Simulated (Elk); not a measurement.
System: Pa.

```
Pa
1.0
     3.92500    0.00000    0.00000
     0.00000    3.92500    0.00000
     0.00000    0.00000    3.23800
Pa
2
Direct
  0.00000 0.00000 0.00000
  0.50000 0.50000 0.50000
```

Space group I4/mmm.

The calculation used Elk Kohn-Sham DFT of a periodic cell, PBE, APW+lo with extra local orbitals in Elk 11.2.3 (patched build).

What can the converged electron density and electron localisation function tell about the bonding?

Answer. Pa–Pa (3.21 Å): ρ is about 0.25 e/Å³ halfway; the ELF is about 0.15 at the midpoint (no shared electron pair shows on this line).

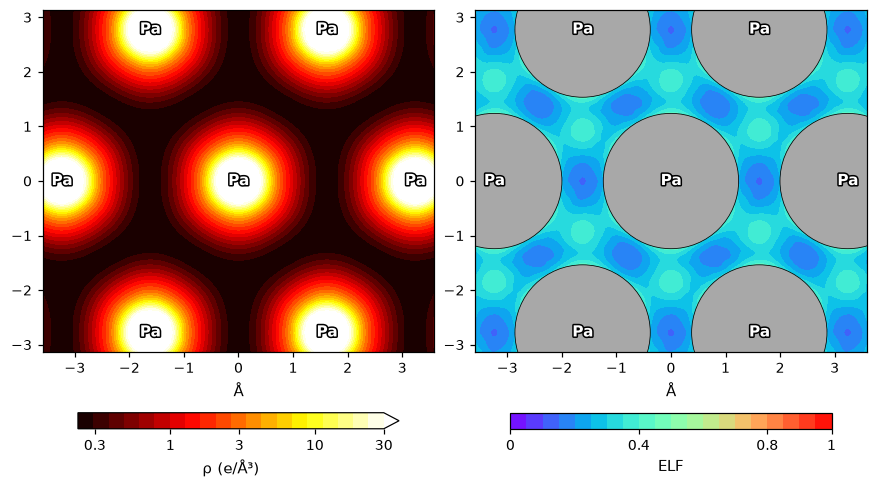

Computed electron density and electron localisation function on the (11̄0) plane of the conventional cell, in this order. Grey discs cover the atomic cores in the ELF map. 

The PBE single point behind this took 19 s (wall time) on 4 threads of Intel Xeon 6975P-C (Granite Rapids). The command was `OMP_NUM_THREADS=4 elk`. The host was shared, so the time is rough.
